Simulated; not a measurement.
**Run report: AgI, single-point calculation**

The run: single-point calculation of AgI (I-4m2, 2 atoms in the cell). Method and program: DFT, LDA, all-electron LAPW, scalar-relativistic; levels at fixed fractional wave vectors of a strained or displaced cell, no spin polarisation.

The structure derives from an entry of the Crystallography Open Database. It belongs to a series of runs on one base structure; here: film at in-plane strain +0.005. Figures and captions count atoms from 1; the log counts them from 0 in places.

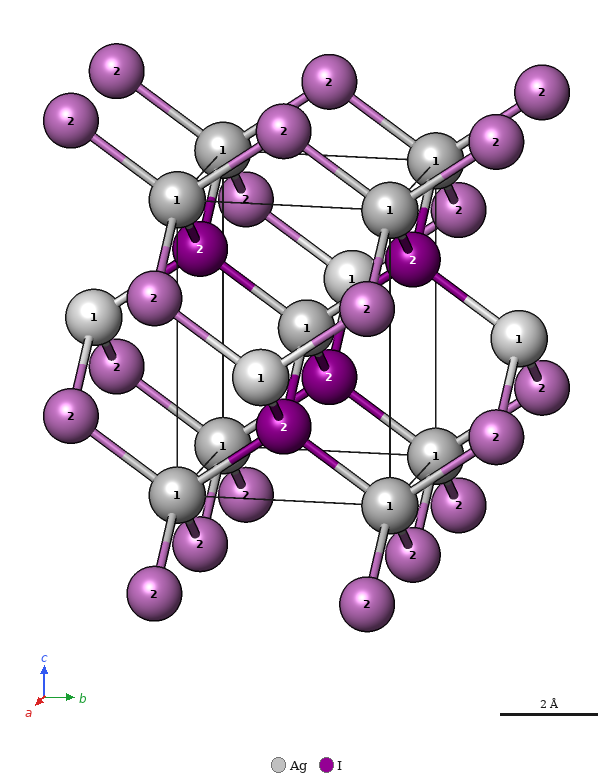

Figure 1. The structure (ball-and-stick view of the cell 2 times as large as that of the calculation, set on its symmetry axes, seen slightly off an axis; neighbours outside the cell are drawn fainter; atoms are numbered from 1 in the order of the input). Near neighbours in the crystal (not all of them lie inside the picture): Ag has 4 I at 2.75 Å; I has 4 Ag at 2.75 Å.

## Results in brief

```csv
quantity,value
outcome,converged
space group (tolerance 0.01 Å),I-4m2 (119)
electrons in bands (core shells apart),54
free energy,−338009.3455 eV
Fermi energy,8.924 eV
gap on the k-point mesh,1.04 eV
pressure,−0.06 GPa
largest force (length of the vector),under 0.001 eV/Å
hardware,"1 thread of Intel Xeon (Granite Rapids), 64 GiB of memory available, shared host"
wall time,14 s
peak memory,0.39 GiB
```

## Input
```yaml
crystal:
  lattice:
    - [3.18983006117, 3.18983006117, 0.0]
    - [-3.18983006117, 3.18983006117, 0.0]
    - [0.0, 3.18983006117, 3.14853103146]
  atoms:
    - { symbol: Ag, position: [0.0, 0.0, 0.0] }
    - { symbol: I, position: [0.75, 0.25, 0.5] }
kpoints:
  mp_grid: { grid: [6, 6, 6] }
scf:
  occupations: { method: fixed }
  convergence: { dr2_threshold: 1.0e-10 }
hamiltonian:
  xc: lda
  pseudopotentials: { kind: all_electron, lapw: { basis_error: 0.0005 } }
output:
  forces: true
  stress: true
  eigenstates:
    kpoints:
      - [0.0, 0.0, 0.0]
      - [-0.5, -0.5, -0.5]
      - [-0.5, 0.5, 0.0]
      - [0.0, 0.0, -0.5]
      - [0.0, -0.5, -0.5]
      - [0.0, 0.5, 0.0]
      - [-0.5, 0.0, 0.0]
      - [-0.5, 0.0, -0.5]
  eigenvalues: true
```

Launch command:
```bash
dft run input.yaml --threads 1 --pin off --max-ram 3072MiB --backend cpu --events-out ev --progress --plain --runs-dir out
```

## What the program printed
```
LAPW: plane waves up to 8.622 Å⁻¹, error target 5.0e-4 eV per atom; small_component_spin mean_spin; Ag in spheres of 1.387 Å, 29 of its electrons in bands, Dirac shells []; I in spheres of 1.364 Å, 25 of its electrons in bands, Dirac shells [] (how accurate: hamiltonian.pseudopotentials.lapw.basis_error, Limitations)
Engine: dft, x86_64-unknown-linux-gnu
Pseudopotentials: kind: all_electron
Pseudopotential: Ag, LAPW, valence charge 29, lapw/all_electron/scalar/gaussian/Ag, Koelling and Harmon's equation, gaussian nucleus
Pseudopotential: I, LAPW, valence charge 25, lapw/all_electron/scalar/gaussian/I, Koelling and Harmon's equation, gaussian nucleus
Functional definition: SPW92
  exchange = slater_x
  correlation = pw_c
davidson cushion auto → on  (no smearing: the cushion is to keep the highest requested band from converging to the state above it; pin scf.eigensolver.cushion to override)
Crystal: 2 atoms, lattice volume = 64.073 Å³
Basis set: ecut = 283.2163774029655 eV, 709 PW (Γ), exchange–correlation at level 2
Bands: 33, of which v1, the nominal top of the filled ones, is band 27 counted from 1 (26 counted from 0)
Symmetry: 8 space group operations
Space group: I-4m2 (ITA 119), of the structure as read, at distance tolerance 4.0e-5 Å
k-points: 30 of 216 (time reversal used)
Non-local potential: Ag, projectors of the file, none
Non-local potential: I, projectors of the file, none
Initial density: superposition of atomic densities (chi_scale 0.1, normalization cell, long waves kept (reshape's long-wave potential 0.00 eV rms))
Initial wavefunctions: plane waves of lowest kinetic energy (no species holds an atomic orbital)
Functional: x = slater, c = lda
iter 1 solved again at ethr=1.89e-4 eV; its pass at ethr=1.00e-1 eV (dr2=1.02e-1 eV) is discarded
SCF iter   1: F=—  HF=-338009.462190 eV  |F-HF|=—  |Δ(HF+E_count)|=         —  Δρ=1.19e-2  dr2=1.04e-1  ethr=1.89e-4  ⟨swp⟩=3.1  Hψ=6355  notcnv=0
preconditioner: auto → none  [insulator: Δε(μ)=0.861 eV  Ē_g=10.936 eV  n_scr=14 (ndim 8)  ℏωp=19.7 eV  f_vac=0.284  ε∞_Penn≈4.2]
SCF iter   2: F=—  HF=-338009.391759 eV  |F-HF|=—  |Δ(HF+E_count)|=   7.04e-2  Δρ=5.05e-3  dr2=2.52e-2  ethr=1.89e-4  ⟨swp⟩=3.0  Hψ=3233  notcnv=0
SCF iter   3: F=—  HF=-338009.347618 eV  |F-HF|=—  |Δ(HF+E_count)|=   4.41e-2  Δρ=3.09e-3  dr2=4.68e-3  ethr=4.66e-5  ⟨swp⟩=2.9  Hψ=3084  notcnv=0
iter 4 solved again at ethr=1.12e-7 eV; its pass at ethr=8.67e-6 eV (dr2=6.03e-5 eV) is discarded
SCF iter   4: F=—  HF=-338009.345549 eV  |F-HF|=—  |Δ(HF+E_count)|=         —  Δρ=3.76e-4  dr2=6.02e-5  ethr=1.12e-7  ⟨swp⟩=2.7  Hψ=5215  notcnv=0
the basis was enlarged: its passes take 79.5 KiB over the memory plan, 1 of 1 planned eigensolver slots
SCF iter   5: F=—  HF=-338009.345534 eV  |F-HF|=—  |Δ(HF+E_count)|=   1.50e-5  Δρ=4.15e-5  dr2=9.29e-7  ethr=1.12e-7  ⟨swp⟩=2.9  Hψ=3073  notcnv=0
SCF iter   6: F=—  HF=-338009.345534 eV  |F-HF|=—  |Δ(HF+E_count)|=   1.77e-7  Δρ=1.30e-5  dr2=1.23e-7  ethr=1.72e-9  ⟨swp⟩=3.0  Hψ=3180  notcnv=0
SCF iter   7: F=—  HF=-338009.345534 eV  |F-HF|=—  |Δ(HF+E_count)|=   1.00e-7  Δρ=1.32e-6  dr2=1.57e-9  ethr=2.27e-10  ⟨swp⟩=3.0  Hψ=3181  notcnv=0
SCF iter   8: F=-338009.345534 eV  HF=-338009.345534 eV  |F-HF|=1.16e-10  |Δ(HF+E_count)|=  2.91e-10  Δρ=1.53e-7  dr2=1.33e-11  ethr=8.05e-12 (applied; sched 2.90e-12)  ⟨swp⟩=3.0  Hψ=3111  notcnv=0
SCF 1 converged in 8 iterations: F = -338009.345534 eV  dr2 = 1.33e-11
NSCF: frozen V_eff on 8 k-points
SCF converged after 8 iterations
Free energy (F): -338009.345534 eV
Harris-Foulkes:  -338009.345534 eV  (|F-HF|=1.16e-10)
Internal energy: -338009.345534 eV  (E = F + TS)
E sigma→0 (E₀):  -338009.345534 eV
Fermi energy:    8.923766 eV
--- Per-component energies (eV) ---
  E_band       = -5177.245681
  E_kinetic    = 355792.620806
  E_xc         = -8714.598154
  E_electrostatic = -685087.368186  (all electrons and nuclei)
  E_smearing   = -0.000000  (= −TS)
  E_closure    = 0.000000  (closes the sum)
  E_atoms      = -338003.237670  (free atoms, spherical and without spin; not in F)
  Σ components = -338009.345534   (vs F -338009.345534, Δ=0.00e0)
  Basis errors (estimates in eV, not in F): energy 2.1e-4 per atom: plane waves 2.0e-4 (1.2e-4 summed), levels above the bands 0.0e0, relativity 3.7e-9, radial functions 1.7e-5, core shells 1.5e-8; eigenvalues (radial functions only) 5.3e-7; not estimated: angular momenta, meshes, grids; target (lapw.basis_error) 5.0e-4; muffin-tin radii Ag 1.387 Å, I 1.364 Å
--- Forces (eV/Å), atoms counted from 1 ---
  atom   1  Ag     0.00000000     0.00000000     0.00000000
  atom   2  I     -0.00000000     0.00000000     0.00000000
  max |Σ_I F_I| component: 0.00e0 eV/Å
--- Stress (GPa, compression-positive) ---
       -0.087761       0.000000       0.000000
        0.000000      -0.087761       0.000000
        0.000000       0.000000       0.009202
  P = ⅓ Tr σ = -0.0554 GPa (-0.554 kbar)
--- Band table (eV; the first three rows and the last of 30) ---
  k-point 0: bands = ["-345.3998", "-345.3979", "-345.3964", "-345.3964", "-345.3949", "-165.8112", "-113.0047", "-113.0047", "-113.0025", "-81.7821", "-45.3699", "-45.3697", "-45.3697", "-36.0880", "-36.0860", "-36.0860", "-36.0825", "-36.0799", "-4.3947", "4.2314", "4.2314", "4.2389", "5.4811", "5.4950", "8.8982", "8.8982", "8.9238", "9.9614", "14.4398", "14.4398", "14.4608", "17.5721", "19.0767"]
  k-point 1: bands = ["-345.3998", "-345.3979", "-345.3964", "-345.3964", "-345.3949", "-165.8112", "-113.0047", "-113.0047", "-113.0025", "-81.7821", "-45.3699", "-45.3697", "-45.3697", "-36.0881", "-36.0859", "-36.0859", "-36.0824", "-36.0799", "-4.2816", "4.1193", "4.3261", "4.3261", "5.4477", "5.5076", "7.8594", "8.3394", "8.3394", "11.4136", "13.4424", "15.2075", "15.2075", "16.8385", "19.2182"]
  k-point 2: bands = ["-345.3998", "-345.3979", "-345.3964", "-345.3964", "-345.3949", "-165.8112", "-113.0047", "-113.0047", "-113.0025", "-81.7821", "-45.3700", "-45.3697", "-45.3697", "-36.0885", "-36.0859", "-36.0859", "-36.0823", "-36.0799", "-4.0448", "3.9355", "4.5851", "4.5851", "5.4293", "5.5611", "6.7312", "7.3503", "7.3503", "12.3571", "12.6210", "16.3539", "16.9840", "16.9840", "19.5893"]
  k-point 29: bands = ["-345.3998", "-345.3979", "-345.3964", "-345.3964", "-345.3949", "-165.8112", "-113.0047", "-113.0047", "-113.0025", "-81.7821", "-45.3699", "-45.3699", "-45.3698", "-36.0880", "-36.0865", "-36.0861", "-36.0824", "-36.0798", "-3.9291", "4.1038", "4.6400", "4.8159", "5.4762", "5.7380", "5.7755", "6.5230", "7.0316", "13.2092", "13.3654", "16.1834", "16.2434", "18.8659", "20.5919"]
```
